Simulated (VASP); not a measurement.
# Where the states of La₅Ge₃ lie

La₅Ge₃ (space group P6₃/mcm, No. 193), a = 8.934 Å and c = 6.717 Å. Calculated in VASP with the PBEsol functional (5 × 5 × 5 k-points). The cell was relaxed with PBEsol. Zero is the Fermi level.

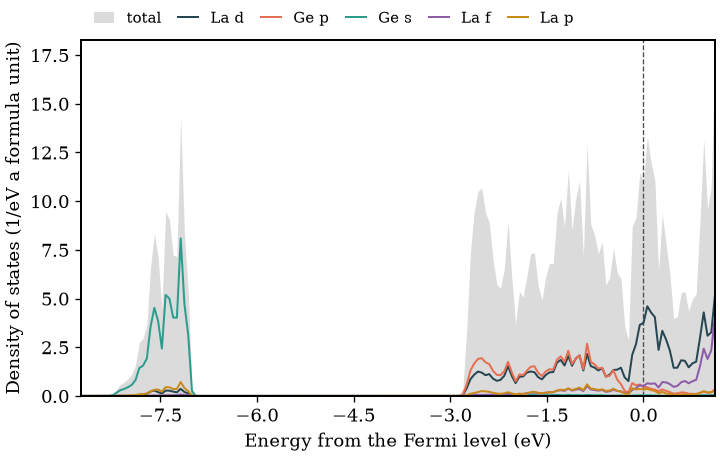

At the Fermi level there are 9.9 states per eV and formula unit. Free of electron–phonon enhancement, the electronic heat capacity that goes with it has γ = 23 mJ/(mol K²). The filled states reach without a break from zero down to about −2.8 eV and hold 21 electrons a formula unit. The next group, from −8.2 to −7.0 eV, holds 6 electrons: mostly Ge s (about 55 %). The run's other 70 electrons a formula unit lie deeper. Shares are parts of the total, and like the curves by orbital they count only what lies inside spheres round the atoms. The run leaves out spin–orbit coupling, which splits some of these states by up to a few tenths of an eV. PBEsol puts the empty La 4f states 2 to 3 eV too low. Whether La₅Ge₃ takes this structure at room conditions isn't tested here.

Measured cost: 9.4 min on 8 MPI ranks of AMD EPYC 7R43 (Zen 3), shared host (VASP, SCF and DOS, PBEsol, La5Ge3, 16 atoms, k-mesh 5×5×5, cutoff 410 eV).
